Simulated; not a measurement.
# Li_i (8-fold void) (+1) in a 54-atom cell of LiF (Fm-3m)

Aim: the structure, spin and electronic states of Li_i (8-fold void) in LiF (Fm-3m) with charge +1. The model is a cell of 54 host atoms with 1 Li put in.

Main program and level: unnamed code; plane-wave PAW DFT, PBEsol and HSE06; relaxation and single points of a defect supercell at fixed charge in a uniform background.

## Step 1: Starting point

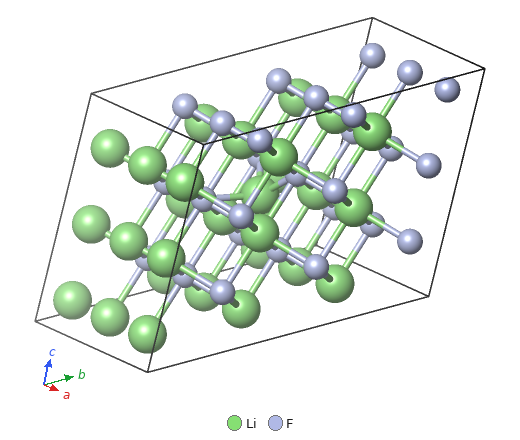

The starting structure, seen slightly off an axis (lithium green, fluorine light blue). Bonds to atoms that aren't drawn are left out.

The cell holds 55 atoms: 28 Li and 27 F. Cell: a = 8.499 Å, b = 8.499 Å, c = 8.499 Å, α = 60.0°, β = 60.0°, γ = 60.0°. It derives from LiF (space group Fm-3m). Nearest the centre at fractional (0.083, 0.750, 0.750): Li55 at 0.00 Å, Li17 at 1.73 Å, F54 at 1.73 Å, F16 at 1.73 Å, F12 at 1.73 Å, Li5 at 1.73 Å, Li13 at 1.73 Å, Li35 at 1.73 Å. The cell carries charge +1.

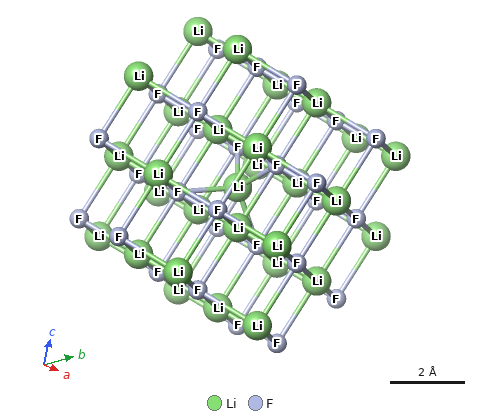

The atoms within 5 Å of the centre.

Structure file:

```xyz
55
Lattice="0.0000 6.0099 6.0099 6.0099 0.0000 6.0099 6.0099 6.0099 0.0000" Properties=species:S:1:pos:R:3 pbc="T T T"
Li    0.0000    0.0000    0.0000
F     2.0033    2.0033    2.0033
Li    2.0033    2.0033    0.0000
F     4.0066    4.0066    2.0033
Li    4.0066    4.0066    0.0000
F     6.0099    6.0099    2.0033
Li    2.0033    0.0000    2.0033
F     4.0066    2.0033    4.0066
Li    4.0066    2.0033    2.0033
F     6.0099    4.0066    4.0066
Li    6.0099    4.0066    2.0033
F     8.0132    6.0099    4.0066
Li    4.0066    0.0000    4.0066
F     6.0099    2.0033    6.0099
Li    6.0099    2.0033    4.0066
F     8.0132    4.0066    6.0099
Li    8.0132    4.0066    4.0066
F    10.0165    6.0099    6.0099
Li    0.0000    2.0033    2.0033
F     2.0033    4.0066    4.0066
Li    2.0033    4.0066    2.0033
F     4.0066    6.0099    4.0066
Li    4.0066    6.0099    2.0033
F     6.0099    8.0132    4.0066
Li    2.0033    2.0033    4.0066
F     4.0066    4.0066    6.0099
Li    4.0066    4.0066    4.0066
F     6.0099    6.0099    6.0099
Li    6.0099    6.0099    4.0066
F     8.0132    8.0132    6.0099
Li    4.0066    2.0033    6.0099
F     6.0099    4.0066    8.0132
Li    6.0099    4.0066    6.0099
F     8.0132    6.0099    8.0132
Li    8.0132    6.0099    6.0099
F    10.0165    8.0132    8.0132
Li    0.0000    4.0066    4.0066
F     2.0033    6.0099    6.0099
Li    2.0033    6.0099    4.0066
F     4.0066    8.0132    6.0099
Li    4.0066    8.0132    4.0066
F     6.0099   10.0165    6.0099
Li    2.0033    4.0066    6.0099
F     4.0066    6.0099    8.0132
Li    4.0066    6.0099    6.0099
F     6.0099    8.0132    8.0132
Li    6.0099    8.0132    6.0099
F     8.0132   10.0165    8.0132
Li    4.0066    4.0066    8.0132
F     6.0099    6.0099   10.0165
Li    6.0099    6.0099    8.0132
F     8.0132    8.0132   10.0165
Li    8.0132    8.0132    8.0132
F    10.0165   10.0165   10.0165
Li    9.0148    5.0082    5.0082
```

Known beforehand: the electronic dielectric constant, 2.09, and the static one, 9.46, from a response run on this crystal (DFPT, PBEsol) at that run's own cell.

The cell's shortest repeat is 8.5 Å.

## Step 2: Relaxation, PBEsol

Random displacements of about 0.05 Å break the site symmetry at the start, so that the relaxation can reach a distorted minimum if there is one. Forces are taken at one point at (¼, ¼, ¼). The cell holds 1 electron fewer than the neutral one, with a uniform background that keeps it neutral on the whole.

The input, qp1.relax/input.yaml:

```yaml
crystal:
  lattice:
    - [0.0, 2.00329385, 2.00329385]
    - [2.00329385, 0.0, 2.00329385]
    - [2.00329385, 2.00329385, 0.0]
  atoms:
    - { symbol: Li, position: [0.0, 0.0, 0.0] }
    - { symbol: F, position: [0.5, 0.5, 0.5] }
  supercell: [3, 3, 3]
  defects: [{ interstitial: { symbol: Li, position: [0.083333, 0.75, 0.75] } }]
total_charge: 1
basis:
  ecutwfc: 420
  xc_grid: 2
hamiltonian:
  xc: pbesol
  pseudopotentials: { kind: paw, paw: { folder: soft_1 }, xc_functional: pbe }
kpoints:
  mp_grid: { grid: [1, 1, 1], shift: [0.25, 0.25, 0.25] }
scf:
  occupations: { method: fixed }
  max_iter: 60
output:
  forces: true
  charged_corrections:
    epsilon: 2.09
    static_epsilon: 9.46
    defect_position: [0.083333, 0.75, 0.75]
relax:
  f_tol: 0.02
  max_steps: 60
  random_displacement: { amplitude: 0.05, seed: 2154 }
checkpoint:
  write: "../qp1.relax.run"
  compress: false
  write_wavefunctions: true
  write_every: 100000
```

On the command line:

```sh
$ dft run input.yaml --threads 4 --pin off --max-ram 14131MiB --backend cpu --events-out ev --progress --plain --runs-dir out
```

Numbers of over 12 decimals in the logs are rounded to 6 here.

Log:

```text
[... repeated set-up lines and file paths are left out, and long positions are rounded to six places ...]
Engine: dft, aarch64-unknown-linux-gnu
Pseudopotentials: kind: paw
Pseudopotential: Li, paw, valence charge 3, recommended cutoff 420 eV (normal), soft_1/Li.paw
Pseudopotential: F, paw, valence charge 7, recommended cutoff 420 eV (normal), soft_1/F.paw
Functional definition: PBEsol
  exchange = pbesol_x
  correlation = pbesol_c
Crystal: 55 atoms, lattice volume = 434.138 Å³
Basis set: ecut = 420 eV, 8441 PW (Γ), exchange–correlation on 120×120×120 points (8 copies of the dense FFT grid, shifted against one another)
Bands: 191, of which v1, the nominal top of the filled ones, is band 136 counted from 1 (135 counted from 0)
Symmetry: 1 space group operations
k-points: 1
Non-local potential: Li, projectors of the file, l = 0: 3, l = 1: 2, l = 2: 1
Non-local potential: F, projectors of the file, l = 0: 2, l = 1: 2, l = 2: 1
PAW form: soft (Blöchl's): semilocal exchange-correlation on the pseudo side does not see the compensation charge
PAW frozen core: F, regenerated for the run's functional, and the local potential with it (the file was generated under x = pbe(κ = 0.804, μ = 0.219515), c = pbe(β = 0.066725))
PAW one-centre angular grid: Li, 110 points (default); XC on 64 Gauss nodes
PAW one-centre angular grid: F, 110 points (default); XC on 64 Gauss nodes
Initial density: superposition of atomic densities (chi_scale 0.1, normalization cell, long waves kept (reshape's long-wave potential 0.26 eV rms))
Initial wavefunctions: pseudopotential atomic-orbital guess
Functional: x = pbesol(κ = 0.804, μ = 0.123457), c = pbesol(β = 0.046)
SCF iter   1: F=—  HF=-27380.737919 eV  |F-HF|=—  |Δ(HF+E_count)|=         —  Δρ=6.43e-2  dr2=1.11e1  ethr=3.10e-3  ⟨swp⟩=4.0  Hψ=661  notcnv=0  defer=51
preconditioner: auto → Resta (q_TF=auto, 2.524 Å⁻¹)  ε∞=2.8  [insulator: Δε(μ)=7.725 eV  Ē_g=19.617 eV  n_scr=112 (ndim 8)  ℏωp=26.2 eV  f_vac=0.000  ε∞_Penn≈2.8]
SCF iter   2: F=—  HF=-27381.840384 eV  |F-HF|=—  |Δ(HF+E_count)|=    1.10e0  Δρ=3.56e-2  dr2=3.27e0  ethr=3.10e-3  ⟨swp⟩=2.0  Hψ=283  notcnv=0  defer=49
SCF iter   3: F=—  HF=-27382.685156 eV  |F-HF|=—  |Δ(HF+E_count)|=   8.45e-1  Δρ=1.63e-2  dr2=6.28e-1  ethr=1.20e-3  ⟨swp⟩=3.0  Hψ=260  notcnv=0  defer=53
SCF iter   4: F=—  HF=-27382.570507 eV  |F-HF|=—  |Δ(HF+E_count)|=   1.15e-1  Δρ=2.13e-3  dr2=1.02e-2  ethr=2.31e-4  ⟨swp⟩=2.0  Hψ=282  notcnv=0  defer=53
SCF iter   5: F=—  HF=-27382.585398 eV  |F-HF|=—  |Δ(HF+E_count)|=   1.49e-2  Δρ=4.44e-4  dr2=5.06e-4  ethr=3.75e-6  ⟨swp⟩=2.0  Hψ=283  notcnv=0  defer=53
SCF iter   6: F=—  HF=-27382.585930 eV  |F-HF|=—  |Δ(HF+E_count)|=   5.33e-4  Δρ=2.62e-4  dr2=1.60e-4  ethr=1.86e-7  ⟨swp⟩=2.0  Hψ=252  notcnv=0  defer=52
SCF iter   7: F=-27382.585911 eV  HF=-27382.585904 eV  |F-HF|=6.23e-6  |Δ(HF+E_count)|=   2.61e-5  Δρ=3.68e-5  dr2=2.93e-6  ethr=3.68e-9  ⟨swp⟩=2.0  Hψ=580  notcnv=0
SCF 1 converged in 7 iterations: F = -27382.585911 eV  dr2 = 2.93e-6
  greatest PAW one-centre occupation: 1.001 electrons in one spin orbital (limit 2), on the Li atom at site 54 (counted from 0), in its partial waves of l = 0
relax step   1: F+E_penalty+E_count = -27382.58591051 eV  Δ(F+E_penalty+E_count) = +0.000e0 eV  max|allowed force component| = 2.082e0 eV/Å  Δτ_max = 0.0000 Å  (7 SCF iters, dr2 threshold 1.00e-5 eV, accepted)
[... the SCF cycles and remarks between the steps are left out from here to the last step ...]
relax step   2: F+E_penalty+E_count = -27383.81879523 eV  Δ(F+E_penalty+E_count) = -1.233e0 eV  max|allowed force component| = 1.504e0 eV/Å  Δτ_max = 0.0837 Å  (5 SCF iters, dr2 threshold 1.00e-4 eV, accepted)
relax step   3: F+E_penalty+E_count = -27385.03727999 eV  Δ(F+E_penalty+E_count) = -1.218e0 eV  max|allowed force component| = 5.059e-1 eV/Å  Δτ_max = 0.2000 Å  (6 SCF iters, dr2 threshold 1.00e-4 eV, accepted)
relax step   4: F+E_penalty+E_count = -27385.22862719 eV  Δ(F+E_penalty+E_count) = -1.913e-1 eV  max|allowed force component| = 2.049e-2 eV/Å  Δτ_max = 0.1295 Å  (6 SCF iters, dr2 threshold 2.90e-5 eV, accepted)
relax step   5: F+E_penalty+E_count = -27385.22862862 eV  Δ(F+E_penalty+E_count) = -1.428e-6 eV  max|allowed force component| = 2.071e-2 eV/Å  Δτ_max = 0.0000 Å  (4 SCF iters, accepted)
SCF iter   1: F=—  HF=-27385.228636 eV  |F-HF|=—  |Δ(HF+E_count)|=         —  Δρ=6.37e-4  dr2=7.48e-4  ethr=4.10e-6  ⟨swp⟩=4.0  Hψ=334  notcnv=0  defer=53
SCF iter   2: F=—  HF=-27385.228848 eV  |F-HF|=—  |Δ(HF+E_count)|=   2.12e-4  Δρ=3.35e-4  dr2=2.19e-4  ethr=2.75e-7  ⟨swp⟩=1.0  Hψ=199  notcnv=0  defer=51
SCF iter   3: F=—  HF=-27385.228933 eV  |F-HF|=—  |Δ(HF+E_count)|=   8.50e-5  Δρ=1.21e-4  dr2=3.72e-5  ethr=8.04e-8  ⟨swp⟩=2.0  Hψ=271  notcnv=0  defer=46
SCF iter   4: F=—  HF=-27385.229141 eV  |F-HF|=—  |Δ(HF+E_count)|=   2.08e-4  Δρ=1.84e-5  dr2=7.47e-7  ethr=1.37e-8  ⟨swp⟩=2.0  Hψ=251  notcnv=0  defer=46
SCF iter   5: F=-27385.229142 eV  HF=-27385.229142 eV  |F-HF|=2.55e-8  |Δ(HF+E_count)|=   6.29e-7  Δρ=5.18e-6  dr2=6.65e-8  ethr=3.68e-11  ⟨swp⟩=4.0  Hψ=487  notcnv=0
SCF 6 converged in 5 iterations: F = -27385.229142 eV  dr2 = 6.65e-8
relax step   6: F+E_penalty+E_count = -27385.22914189 eV  Δ(F+E_penalty+E_count) = -5.133e-4 eV  max|allowed force component| = 6.544e-3 eV/Å  Δτ_max = 0.0092 Å  (5 SCF iters, accepted)
NSCF: frozen V_eff on 1 k-points
the band table was solved once a step of the walk had ended and its energy, with any forces and stress, was formed, with the checks that follow a solve (913 applications of the Hamiltonian). They found nothing against the state; [...]
SCF converged after 5 iterations
Free energy (F): -27385.229142 eV
Harris-Foulkes:  -27385.229142 eV  (|F-HF|=2.55e-8)
Internal energy: -27385.229142 eV  (E = F + TS)
E sigma→0 (E₀):  -27385.229142 eV
Fermi energy:    1.126245 eV
--- Per-component energies (eV) ---
  E_band       = -3190.622577
  E_kinetic    = 5839.746354
  E_local      = -17555.267092  (includes V_loc(G=0)·N_el)
  E_nonlocal   = 1821.602888
  E_hartree    = 6066.864216
  E_xc         = -2321.890315
  E_vxc        = -2999.636126  (∫ρ·V_xc dr)
  E_paw        = -5987.904809  (= ΣΔE_a)
  E_vpaw       = -2430.800688  (= ΣTr[D̂ρ^β])
  E_aug_tail   = 0.026522  (compensation charges beyond the density's cutoff)
  E_ewald      = -15249.552858
  E_core_change = 1.145952  (= ΣΔE_core)
  E_smearing   = -0.000000  (= −TS)
  E_closure    = -0.000000  (closes the sum)
  E_deformation_potential = 16.159297  (in the stress; not in F)
  Σ components = -27385.229142   (vs F -27385.229142, Δ=0.00e0)
--- Forces (eV/Å), atoms counted from 1 ---
  atom   1  Li     0.00071814    -0.00016443     0.00036338
  atom   2  F     -0.00002310    -0.00003269     0.00008646
  [... 2 atoms left out ...]
  atom   5  Li    -0.00044639     0.00029846    -0.00015800
  [... 6 atoms left out ...]
  atom  12  F     -0.00282805     0.00156857    -0.00300589
  atom  13  Li    -0.00012522    -0.00023592    -0.00001184
  [... 2 atoms left out ...]
  atom  16  F     -0.00361148    -0.00170445     0.00235140
  atom  17  Li    -0.00046298    -0.00055688    -0.00032588
  atom  18  F     -0.00350575    -0.00282019    -0.00188094
  [... 16 atoms left out ...]
  atom  35  Li     0.00037923    -0.00049633    -0.00011662
  [... 12 atoms left out ...]
  atom  48  F      0.00027771    -0.00034116    -0.00021446
  [... 5 atoms left out ...]
  atom  54  F     -0.00102564     0.00102793     0.00051749
  atom  55  Li     0.00654495     0.00210292     0.00325553
  max |Σ_I F_I| component: 5.65e-5 eV/Å
--- Charged-cell corrections in eV (Makov–Payne, q = +1.000 e, ε = 9.460) ---
  F (periodic)     = -27385.229142  (uncorrected; the corrections below are reported, never added to it)
  E_corr1          = +0.290309  (monopole, q²α_M/2εL)
  F Makov-Payne    = -27384.938833  (F + E_corr1; no measured alignment; for a localised charge, not one spread in a band: unchecked)
  no potential alignment in this run, which stands beside a crystal: run the host's input off dft write-host-input, and read the two finished runs by dft place-levels (neither reads a slab, a wire or a sheet, whose cell leaves a vacuum)
--- Band table (eV) ---
  k-point 0: bands = ["-39.5932", "-39.3793", "-39.3719", "-39.3716", [... 183 left out ...] "18.4442", "18.4898", "18.4903", "18.9945"]
--- Relaxed structure (6 steps of the walk, 6 accepted, 0 SCFs on fresh bases) ---
  F+E_penalty+E_count = -27385.22914189 eV   max|allowed force component| = 6.544e-3 eV/Å
  atoms:
    - { symbol: Li, position: [-0.001352, 0.002399, 0.003053] }
    - { symbol: F, position: [0.165543, 0.167195, 0.167830] }
    [... 2 atoms left out ...]
    - { symbol: Li, position: [-0.018093, 0.052773, 0.649951] }
    [... 6 atoms left out ...]
    - { symbol: F, position: [0.165906, 0.500555, 0.833996] }
    - { symbol: Li, position: [-0.018078, 0.649364, 0.053420] }
    [... 2 atoms left out ...]
    - { symbol: F, position: [0.165754, 0.833423, 0.501231] }
    - { symbol: Li, position: [-0.018556, 0.648936, 0.649513] }
    - { symbol: F, position: [0.165584, 0.833147, 0.833873] }
    [... 16 atoms left out ...]
    - { symbol: Li, position: [0.385228, 0.649343, 0.650029] }
    [... 12 atoms left out ...]
    - { symbol: F, position: [0.831266, 0.498711, 0.834323] }
    [... 5 atoms left out ...]
    - { symbol: F, position: [0.832881, 0.833422, 0.834024] }
    - { symbol: Li, position: [0.082253, 0.749832, 0.750524] }
```

Elapsed: 20 s, on 4 threads of Arm Neoverse V1, shared host; peak memory 0.79 GiB.

Step by step:

| step | energy less that of the first step (eV) | largest force component (eV/Å) |
| --- | --- | --- |
| 1 | 0.0000 | 2.0824 |
| 2 | -1.2329 | 1.5043 |
| 3 | -2.4514 | 0.5059 |
| 4 | -2.6427 | 0.0205 |
| 5 | -2.6427 | 0.0207 |
| 6 | -2.6432 | 0.0065 |

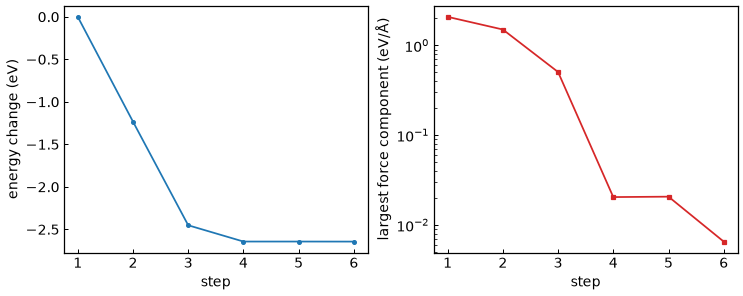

Energy and largest force along the relaxation.

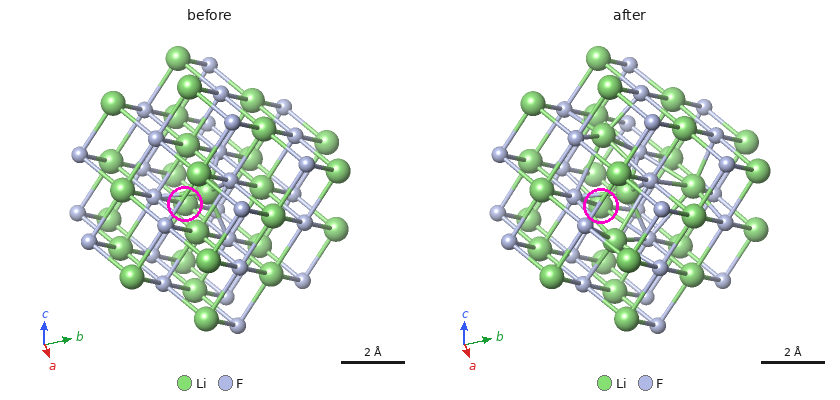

Before and after: the atoms that start within 5 Å of the centre. Li17, which moves most, is ringed if it is among them.

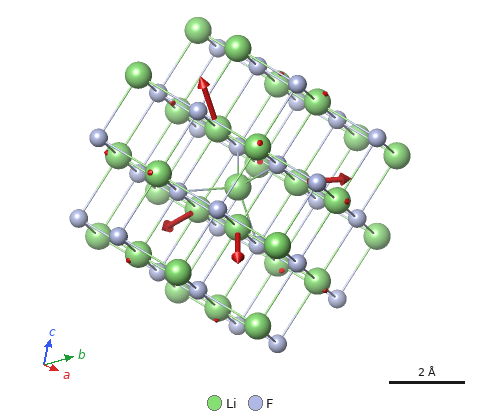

Displacements in the relaxation from the typed sites near the centre, exaggerated, the mean shift taken out; the longest in the cell stands for 0.37 Å.

The atoms that moved most (Å, from the sites as typed, ahead of the random displacement, the mean shift of all atoms taken out):

| atom | dx | dy | dz | length |
| --- | --- | --- | --- | --- |
| Li17 | -0.215 | -0.215 | -0.215 | 0.372 |
| Li13 | 0.212 | 0.212 | -0.209 | 0.366 |
| Li5 | 0.212 | -0.209 | 0.212 | 0.365 |
| Li35 | -0.209 | 0.212 | 0.211 | 0.365 |
| Li25 | -0.010 | 0.028 | -0.010 | 0.031 |
| Li23 | 0.010 | 0.010 | 0.028 | 0.031 |
| Li37 | 0.028 | -0.010 | -0.010 | 0.031 |
| Li21 | -0.010 | -0.010 | 0.028 | 0.031 |

The largest force component ends at 0.0065 eV/Å, within the tolerance of 0.02 eV/Å. The energy fell by 2.64 eV, counted from the randomly displaced start.

Neighbours of Li55 at the end:

| atom | distance (Å) |
| --- | --- |
| F12 | 1.730 |
| F16 | 1.730 |
| F54 | 1.731 |
| F18 | 1.735 |
| Li17 | 2.101 |
| Li13 | 2.102 |
| Li5 | 2.102 |
| Li35 | 2.103 |

[end of part 1 of 2]

[Logs are printed without paths, hosts, clocks, repeated set-up lines and the standing remarks that a program may print on its own settings, such as how far it seeks lower states.]

[Hosts, paths, dates, database ids (printed as entryN), source tags and the programs' standing remarks are cut or masked in the printed files.]

[A defect's name tells the site on which it was built; relaxed atoms can leave that site.]

[For some hosts the program warned that the k-mesh of the response run may be too coarse for force constants and the static dielectric constant; such warnings are not shown here.]
